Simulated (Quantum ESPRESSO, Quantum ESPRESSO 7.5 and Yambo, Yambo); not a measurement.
**AlAs (F-43m): G0W0 with Yambo, start to end**

Aim: the G0W0 gap of AlAs (F-43m) on PBE, step by step.

Program: Quantum ESPRESSO 7.5 and Yambo 5.3.0. Level of theory: PBE and many-body steps on it, plane waves. Results are calculated unless marked as measured.

**The experiments to reproduce.**

- Gap 3.018 eV: lowest direct gap at Gamma; earlier measurement quoted from literature, technique not stated; 300 K; bulk crystal (pure AlAs, literature value used as model input) (quoted in “Simultaneous Measurement of Mid-Infrared Refractive Indices in Thin-Film Heterostructures: Methodology and Results for GaAs/AlGaAs”, 2023, arxiv:2301.08293).

### 1. The starting structure

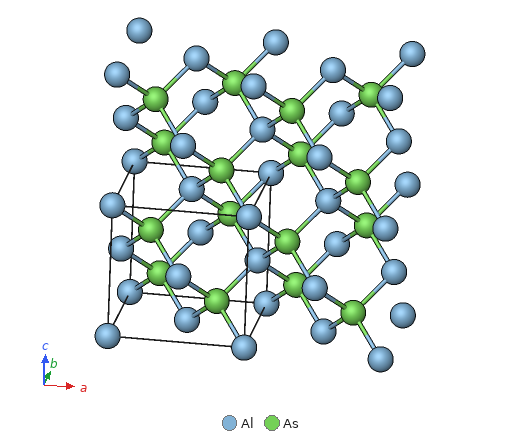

Start, viewed slightly off an axis; aluminium light blue, arsenic green. 2×1×2 cells are drawn. This picture shows the conventional cell, with its axes. Bonds to atoms that aren't drawn are left out. Some periodic images of atoms are drawn too.

The cell and positions come from the Crystallography Open Database and are kept as given unless a step says otherwise.

### 2. Ground state

This step: Quantum ESPRESSO 7.5; DFT, PBE, plane waves, norm-conserving pseudopotentials.

The ground-state density comes first.

File pw.in:

```
&control
  calculation = 'scf'
  prefix = 'x'
  outdir = 'o'
  pseudo_dir = 'pseudo'
/
&system
  ibrav = 0
  nat = 2
  ntyp = 2
  ecutwfc = 100.0
  nbnd = 18
  force_symmorphic = .true.
/
&electrons
  conv_thr = 1e-10
  electron_maxstep = 80
  mixing_beta = 0.5
/
ATOMIC_SPECIES
  Al 26.982 Al.upf
  As 74.922 As.upf
CELL_PARAMETERS angstrom
  0.0000000000 2.8304000000 2.8304000000
  2.8304000000 0.0000000000 2.8304000000
  2.8304000000 2.8304000000 -0.0000000000
ATOMIC_POSITIONS crystal
  Al 0.0000000000 0.0000000000 0.0000000000
  As 0.2500000000 0.2500000000 0.2500000000
K_POINTS automatic
  6 6 6 0 0 0
```

The run is started by

```bash
$ OMP_NUM_THREADS=1 mpirun -n 4 pw.x -nk 4 -in pw.in > pw.out
```

Output:

```text
Program PWSCF v.7.5 starts

     This program is part of the open-source Quantum ESPRESSO suite
     for quantum simulation of materials; please cite
         "P. Giannozzi et al., J. Phys.:Condens. Matter 21 395502 (2009);
         "P. Giannozzi et al., J. Phys.:Condens. Matter 29 465901 (2017);
         "P. Giannozzi et al., J. Chem. Phys. 152 154105 (2020);
     in publications or presentations arising from this work. More details at
     Message from routine setup:
     using ibrav=0 with symmetry is DISCOURAGED, use correct ibrav instead

     G-vector sticks info

     bravais-lattice index     =            0
     lattice parameter (alat)  =       7.5642  a.u.
     unit-cell volume          =     306.0343 (a.u.)^3
     number of atoms/cell      =            2
     number of atomic types    =            2
     number of electrons       =        26.00
     number of Kohn-Sham states=           18
     kinetic-energy cutoff     =     100.0000  Ry
     charge density cutoff     =     400.0000  Ry
     scf convergence threshold =      1.0E-10
     mixing beta               =       0.5000
     number of iterations used =            8  plain     mixing
     Exchange-correlation= PBE
                           (   1   4   3   4   0   0   0)

     celldm(1)=   7.564177  celldm(2)=   0.000000  celldm(3)=   0.000000
     celldm(4)=   0.000000  celldm(5)=   0.000000  celldm(6)=   0.000000

     crystal axes: (cart. coord. in units of alat)
               a(1) = (   0.000000   0.707107   0.707107 )
               a(2) = (   0.707107   0.000000   0.707107 )
               a(3) = (   0.707107   0.707107  -0.000000 )

     reciprocal axes: (cart. coord. in units 2 pi/alat)
               b(1) = ( -0.707107  0.707107  0.707107 )
               b(2) = (  0.707107 -0.707107  0.707107 )
               b(3) = (  0.707107  0.707107 -0.707107 )
     Pseudo is Norm-conserving + core correction, Zval =  3.0
     Generated using ONCVPSP code by D. R. Hamann
     Using radial grid of 1876 points,  6 beta functions with:
     Pseudo is Norm-conserving + core correction, Zval = 23.0
     Generated using ONCVPSP code by D. R. Hamann
     Using radial grid of 1358 points,  6 beta functions with:
     Al                3.00    26.98200     Al( 1.00)
     As               23.00    74.92200     As( 1.00)

     24 Sym. Ops. (no inversion) found

   Cartesian axes

     site n.     atom                  positions (alat units)
         1        Al     tau(   1) = (   0.0000000   0.0000000   0.0000000  )
         2        As     tau(   2) = (   0.3535534   0.3535534   0.3535534  )

     number of k points=    16
                       cart. coord. in units 2pi/alat
        k(    1) = (   0.0000000   0.0000000   0.0000000), wk =   0.0092593
        k(    2) = (   0.1178511   0.1178511  -0.1178511), wk =   0.0740741
        k(    3) = (   0.2357023   0.2357023  -0.2357023), wk =   0.0740741
        k(    4) = (  -0.3535534  -0.3535534   0.3535534), wk =   0.0370370
        k(    5) = (   0.2357023   0.0000000  -0.0000000), wk =   0.0555556
        k(    6) = (   0.3535534   0.1178511  -0.1178511), wk =   0.2222222
        k(    7) = (  -0.2357023  -0.4714045   0.4714045), wk =   0.2222222
        k(    8) = (  -0.1178511  -0.3535534   0.3535534), wk =   0.2222222
        k(    9) = (   0.0000000  -0.2357023   0.2357023), wk =   0.1111111
        k(   10) = (   0.4714045   0.0000000  -0.0000000), wk =   0.0555556
     [... 4 further rows ...]
        k(   15) = (  -0.1178511  -0.3535534   0.5892557), wk =   0.2222222
        k(   16) = (  -0.7071068   0.2357023   0.0000000), wk =   0.1111111

     Dense  grid:    41151 G-vectors     FFT dimensions: (  50,  50,  50)

     Initial potential from superposition of free atoms

     starting charge      25.9973, renormalised to      26.0000
     Starting wfcs are   17 randomized atomic wfcs +    1 random wfcs

     per-process dynamical memory:    35.4 Mb

     Self-consistent Calculation

     iteration #  1     ecut=   100.00 Ry     beta= 0.50

     Threshold (ethr) on eigenvalues was too large:
     Diagonalizing with lowered threshold

     total energy              =    -615.20921672 Ry
     estimated scf accuracy    <       0.06450245 Ry

     iteration #  2     ecut=   100.00 Ry     beta= 0.50

     total energy              =    -615.21501088 Ry
     estimated scf accuracy    <       0.00705633 Ry

     iteration #  3     ecut=   100.00 Ry     beta= 0.50

     total energy              =    -615.21522715 Ry
     estimated scf accuracy    <       0.00092289 Ry

     iteration #  4     ecut=   100.00 Ry     beta= 0.50

     total energy              =    -615.21526711 Ry
     estimated scf accuracy    <       0.00002704 Ry

     iteration #  5     ecut=   100.00 Ry     beta= 0.50

     total energy              =    -615.21527209 Ry
     estimated scf accuracy    <       0.00000430 Ry

     iteration #  6     ecut=   100.00 Ry     beta= 0.50

     total energy              =    -615.21527314 Ry
     estimated scf accuracy    <       0.00000011 Ry

     iteration #  7     ecut=   100.00 Ry     beta= 0.50

     total energy              =    -615.21527315 Ry
     estimated scf accuracy    <       0.00000004 Ry

     iteration #  8     ecut=   100.00 Ry     beta= 0.50

     total energy              =    -615.21527316 Ry
     estimated scf accuracy    <          4.5E-09 Ry

     iteration #  9     ecut=   100.00 Ry     beta= 0.50

     End of self-consistent calculation

          k = 0.0000 0.0000 0.0000 (  5065 PWs)   bands (ev):

  -176.9880-120.3708-120.3708-120.3708 -27.3877 -27.3877 -27.3877 -27.3771
   -27.3771  -4.8705   6.9991   6.9991   6.9991   9.0493  11.2909  11.2909
    11.2909  16.0431

          k = 0.1179 0.1179-0.1179 (  5125 PWs)   bands (ev):

  -176.9880-120.3708-120.3708-120.3708 -27.3876 -27.3874 -27.3874 -27.3771
   -27.3771  -4.6027   4.9035   6.7361   6.7361   9.8228  11.7273  11.7273
    12.1970  15.2544

          k = 0.2357 0.2357-0.2357 (  5159 PWs)   bands (ev):

  -176.9880-120.3708-120.3708-120.3708 -27.3874 -27.3870 -27.3870 -27.3770
   -27.3770  -3.9251   2.5094   6.3357   6.3357   9.3686  11.8658  11.8658
    14.5041  16.0682

          k =-0.3536-0.3536 0.3536 (  5168 PWs)   bands (ev):

     [... further k-points ...]

     highest occupied, lowest unoccupied level (ev):     6.9991    8.4373

!    total energy              =    -615.21527316 Ry
     estimated scf accuracy    <          9.7E-12 Ry

     The total energy is the sum of the following terms:
     one-electron contribution =    -601.97546750 Ry
     hartree contribution      =     285.19499541 Ry
     xc contribution           =     -57.50408890 Ry
     ewald contribution        =    -240.93071217 Ry

     convergence has been achieved in   9 iterations

     XML data file, charge density, pseudopotentials, collected wavefunctions

=------------------------------------------------------------------------------=
   JOB DONE.
=------------------------------------------------------------------------------=
```

It took 8.2 s on 4 MPI ranks of Arm Neoverse V1, shared host; peak memory 0.3 GiB; 33 s of CPU time.

Numbers from this step:

| Item | Value |
| --- | --- |
| total energy | -8370.4302 eV |
| gap | 1.438 eV |
| k of the valence top | 0, 0, 0 |
| k of the conduction bottom | 0, -0.5, -0.5 |
| least direct gap | 2.050 eV |

The gap is indirect, with the least direct gap 0.61 eV higher.

### 3. Bands along the symmetry lines

Levels along a band path, at the cheap level, show where the edges lie and whether the meshes to come will hold them.

File pw.in:

```
&control
  calculation = 'bands'
  prefix = 'x'
  outdir = 'o'
  pseudo_dir = 'pseudo'
/
&system
  ibrav = 0
  nat = 2
  ntyp = 2
  ecutwfc = 100.0
  nbnd = 19
  force_symmorphic = .true.
/
&electrons
  conv_thr = 1e-9
  electron_maxstep = 80
  diago_full_acc = .true.
  diago_thr_init = 5e-6
/
ATOMIC_SPECIES
  Al 26.982 Al.upf
  As 74.922 As.upf
CELL_PARAMETERS angstrom
  0.0000000000 2.8304000000 2.8304000000
  2.8304000000 0.0000000000 2.8304000000
  2.8304000000 2.8304000000 -0.0000000000
ATOMIC_POSITIONS crystal
  Al 0.0000000000 0.0000000000 0.0000000000
  As 0.2500000000 0.2500000000 0.2500000000
K_POINTS crystal
  50
  0.00000000 0.00000000 0.00000000 1
  -0.06250000 -0.06250000 0.00000000 1
  -0.12500000 -0.12500000 0.00000000 1
  -0.18750000 -0.18750000 0.00000000 1
  -0.25000000 -0.25000000 0.00000000 1
  -0.31250000 -0.31250000 0.00000000 1
  -0.37500000 -0.37500000 0.00000000 1
  -0.43750000 -0.43750000 0.00000000 1
  -0.50000000 -0.50000000 0.00000000 1
  -0.48437500 -0.48437500 0.03125000 1
  -0.46875000 -0.46875000 0.06250000 1
  -0.45312500 -0.45312500 0.09375000 1
  -0.43750000 -0.43750000 0.12500000 1
  -0.42187500 -0.42187500 0.15625000 1
  -0.40625000 -0.40625000 0.18750000 1
  -0.39062500 -0.39062500 0.21875000 1
  -0.37500000 -0.37500000 0.25000000 1
  -0.37500000 0.00000000 0.37500000 1
  -0.32812500 0.00000000 0.32812500 1
  -0.28125000 0.00000000 0.28125000 1
  -0.23437500 0.00000000 0.23437500 1
  -0.18750000 0.00000000 0.18750000 1
  -0.14062500 0.00000000 0.14062500 1
  -0.09375000 0.00000000 0.09375000 1
  -0.04687500 0.00000000 0.04687500 1
  0.00000000 0.00000000 0.00000000 1
  0.00000000 0.00000000 0.06250000 1
  0.00000000 0.00000000 0.12500000 1
  0.00000000 0.00000000 0.18750000 1
  0.00000000 0.00000000 0.25000000 1
  0.00000000 0.00000000 0.31250000 1
  0.00000000 0.00000000 0.37500000 1
  0.00000000 0.00000000 0.43750000 1
  -0.00000000 -0.00000000 0.50000000 1
  -0.06250000 -0.03125000 0.46875000 1
  -0.12500000 -0.06250000 0.43750000 1
  -0.18750000 -0.09375000 0.40625000 1
  -0.25000000 -0.12500000 0.37500000 1
  -0.31250000 -0.15625000 0.34375000 1
  -0.37500000 -0.18750000 0.31250000 1
  -0.43750000 -0.21875000 0.28125000 1
  -0.50000000 -0.25000000 0.25000000 1
  -0.50000000 -0.28125000 0.21875000 1
  -0.50000000 -0.31250000 0.18750000 1
  -0.50000000 -0.34375000 0.15625000 1
  -0.50000000 -0.37500000 0.12500000 1
  -0.50000000 -0.40625000 0.09375000 1
  -0.50000000 -0.43750000 0.06250000 1
  -0.50000000 -0.46875000 0.03125000 1
  -0.50000000 -0.50000000 0.00000000 1
```

Output:

```text
[banner, memory and clock lines left out]
Program PWSCF v.7.5 starts

     Atomic positions and unit cell read from directory:
     o/x.save/

     Message from routine setup:
     using ibrav=0 with symmetry is DISCOURAGED, use correct ibrav instead

     G-vector sticks info

     bravais-lattice index     =            0
     lattice parameter (alat)  =       7.5642  a.u.
     unit-cell volume          =     306.0343 (a.u.)^3
     number of atoms/cell      =            2
     number of atomic types    =            2
     number of electrons       =        26.00
     number of Kohn-Sham states=           19
     kinetic-energy cutoff     =     100.0000  Ry
     charge density cutoff     =     400.0000  Ry
     Exchange-correlation= PBE
                           (   1   4   3   4   0   0   0)

     celldm(1)=   7.564177  celldm(2)=   0.000000  celldm(3)=   0.000000
     celldm(4)=   0.000000  celldm(5)=   0.000000  celldm(6)=   0.000000

     crystal axes: (cart. coord. in units of alat)
               a(1) = (   0.000000   0.707107   0.707107 )
               a(2) = (   0.707107   0.000000   0.707107 )
               a(3) = (   0.707107   0.707107  -0.000000 )

     reciprocal axes: (cart. coord. in units 2 pi/alat)
               b(1) = ( -0.707107  0.707107  0.707107 )
               b(2) = (  0.707107 -0.707107  0.707107 )
               b(3) = (  0.707107  0.707107 -0.707107 )
     Pseudo is Norm-conserving + core correction, Zval =  3.0
     Generated using ONCVPSP code by D. R. Hamann
     Using radial grid of 1876 points,  6 beta functions with:
     Pseudo is Norm-conserving + core correction, Zval = 23.0
     Generated using ONCVPSP code by D. R. Hamann
     Using radial grid of 1358 points,  6 beta functions with:
     Al                3.00    26.98200     Al( 1.00)
     As               23.00    74.92200     As( 1.00)

     24 Sym. Ops. (no inversion) found

   Cartesian axes

     site n.     atom                  positions (alat units)
         1        Al     tau(   1) = (   0.0000000   0.0000000   0.0000000  )
         2        As     tau(   2) = (   0.3535534   0.3535534   0.3535534  )

     number of k points=    50
                       cart. coord. in units 2pi/alat
        k(    1) = (   0.0000000   0.0000000   0.0000000), wk =   0.0400000
        k(    2) = (   0.0000000   0.0000000  -0.0883883), wk =   0.0400000
        k(    3) = (   0.0000000   0.0000000  -0.1767767), wk =   0.0400000
[...]
[... 38 further rows ...]
        k(   49) = (   0.0441942  -0.0000000  -0.7071068), wk =   0.0400000
        k(   50) = (   0.0000000   0.0000000  -0.7071068), wk =   0.0400000

     Dense  grid:    41151 G-vectors     FFT dimensions: (  50,  50,  50)

     The potential is recalculated from file :
     o/x.save/charge-density

     Starting wfcs are   17 randomized atomic wfcs +    2 random wfcs

     Band Structure Calculation

     End of band structure calculation

          k = 0.0000 0.0000 0.0000 (  5065 PWs)   bands (ev):

  -176.9881-120.3709-120.3709-120.3709 -27.3877 -27.3877 -27.3877 -27.3771
   -27.3771  -4.8705   6.9991   6.9991   6.9991   9.0493  11.2909  11.2909
    11.2909  16.0428  16.0432

          k = 0.0000 0.0000-0.0884 (  5101 PWs)   bands (ev):

  -176.9881-120.3709-120.3709-120.3709 -27.3877 -27.3877 -27.3877 -27.3772
   -27.3771  -4.8189   6.5121   6.8545   6.8545   9.5625  11.1013  11.5139
    11.5139  15.4182  16.1124

          k = 0.0000 0.0000-0.1768 (  5109 PWs)   bands (ev):

  -176.9881-120.3709-120.3709-120.3709 -27.3878 -27.3874 -27.3874 -27.3772
   -27.3770  -4.6665   5.6198   6.5003   6.5003  10.4623  10.6504  12.1006
    12.1006  14.3969  16.3194

          k =-0.0000 0.0000-0.2652 (  5141 PWs)   bands (ev):

[...]
k = 0.0000 0.0000-0.3536 (  5105 PWs)   bands (ev):

[...]
k = 0.0000-0.0000-0.4419 (  5157 PWs)   bands (ev):

[...]
k =-0.0000 0.0000-0.5303 (  5173 PWs)   bands (ev):

[...]
k = 0.0000-0.0000-0.6187 (  5169 PWs)   bands (ev):

[...]
k = 0.5303-0.0000-0.5303 (  5174 PWs)   bands (ev):

[...]
k = 0.0000 0.0000 0.0000 (  5065 PWs)   bands (ev):

[...]
k = 0.1326 0.0000-0.7071 (  5176 PWs)   bands (ev):

[...]
k = 0.0884-0.0000-0.7071 (  5176 PWs)   bands (ev):

[...]
k = 0.0442-0.0000-0.7071 (  5158 PWs)   bands (ev):

  -176.9881-120.3709-120.3709-120.3709 -27.3885 -27.3858 -27.3858 -27.3777
   -27.3763  -2.9038   1.5835   4.7832   4.7937   8.5135   9.3785  17.1099
    17.2964  18.4225  19.5631

          k = 0.0000 0.0000-0.7071 (  5138 PWs)   bands (ev):

  -176.9881-120.3709-120.3709-120.3709 -27.3885 -27.3858 -27.3858 -27.3777
   -27.3762  -2.9050   1.5733   4.8259   4.8259   8.4373   9.2999  17.3240
    17.3240  18.7653  19.6598

     XML data file, pseudopotentials, collected wavefunctions
```

Wall time 6.9 s (4 MPI ranks); peak memory 0.25 GiB.

This step gave:

```
gap                        : 1.438 eV
k of the valence top       : 0, 0, 0
k of the conduction bottom : -0.5, -0.5, 0
least direct gap           : 2.050 eV
```

The gap is 1.438 eV, as in the run before at this level.

Electronic bands along the path, in eV, zero at the top of the highest filled band:

```
    point  band 10  band 11  band 12  band 13  band 14  band 15  band 16  band 17
        Γ   -11.87     0.00     0.00     0.00     2.05     4.29     4.29     4.29
        X    -9.90    -5.43    -2.17    -2.17     1.44     2.30    10.32    10.32
        U    -9.93    -5.17    -3.41    -1.80     2.24     4.98     8.18     8.33
jump to K    -9.93    -5.17    -3.41    -1.80     2.24     4.98     8.18     8.33
        Γ   -11.87     0.00     0.00     0.00     2.05     4.29     4.29     4.29
        L   -10.45    -5.57    -0.82    -0.82     2.14     4.69     4.69     7.76
        W    -9.87    -5.08    -3.18    -2.82     4.33     5.65     5.71     6.07
        X    -9.90    -5.43    -2.17    -2.17     1.44     2.30    10.32    10.32
```

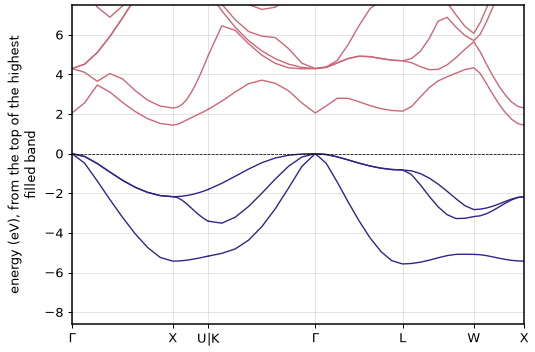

Electronic bands along the path; lines of filled and empty bands in two colours.

[end of part 1 of 3]

[Paths, hosts, dates, memory and timing lines, banners, echoed tables and standing remarks are left out of the program output.]

[Logs are printed without paths, hosts, clocks, repeated set-up lines and the standing remarks that a program may print on its own settings, such as how far it seeks lower states.]

[Runs of the session that timed out or met a known fault of the program may be left out.]

[Hosts, paths, dates, database ids (printed as entryN), source tags and the programs' standing remarks are cut or masked in the printed files.]
